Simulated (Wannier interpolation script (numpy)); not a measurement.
# The intrinsic spin Hall effect of In

In in the tetragonal space group I4/mmm, with a = 3.251 Å and c = 4.947 Å. The sum runs over 120 × 120 × 120 k-points of a Wannier model, built from a PBE run with spin–orbit coupling in Quantum ESPRESSO on 6 × 6 × 6 points, with Fermi occupations at 300 K. Here σ^z_xy means spin along z carried along x by a field along y, in units of (ħ/e) S/cm; papers that use ħ/2e print twice the number. Here x lies along a and z along c.

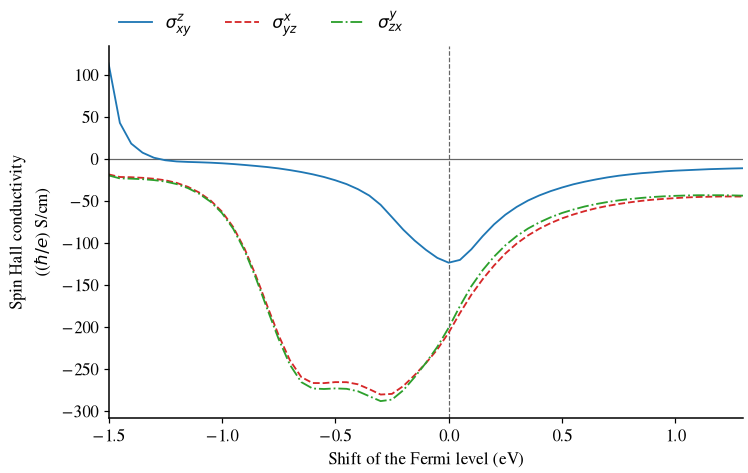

At the Fermi level the component σ^z_xy is −124 (ħ/e) S/cm. Within 0.1 eV to either side it lies between −124 and −108 (ħ/e) S/cm. σ^z_xy changes sign at about −1.30 eV. The unnamed code, with its own potentials, gives −120 (ħ/e) S/cm for the same cell (σ^z_xy). Small kinks in the curve can come from the finite mesh. The other components shown are σ^x_yz = −207 and σ^y_zx = −201 (ħ/e) S/cm at the Fermi level, so the response depends on how spin and current lie to the crystal axes. Shifting the Fermi level leaves the bands as they are, which real doping does only roughly. Only the intrinsic part is computed, which comes from the bands of the perfect crystal; scattering at impurities adds to it in experiment.

Wall times in the study that this comes from, which may hold more runs than are used here (PBE, spin-orbit, In, 1 atom, cutoff 653.1 eV), on shared hosts:

| program | run | k-mesh | hardware | wall time |
| --- | --- | --- | --- | --- |
| Quantum ESPRESSO's pw.x | SCF | 9×9×9 | 2 MPI ranks of Arm Neoverse V2 | 25 s |
| Quantum ESPRESSO's pw.x | states at fixed density | 6×6×6 | 2 MPI ranks of Arm Neoverse V2 | 93 s |
| Wannier interpolation script | sums over meshes up to 120×120×120 | 6×6×6 | 2 threads of Arm Neoverse V2 | 14 s |

Each time is that of one step. Some steps read the files of earlier runs, which need not all be listed here.
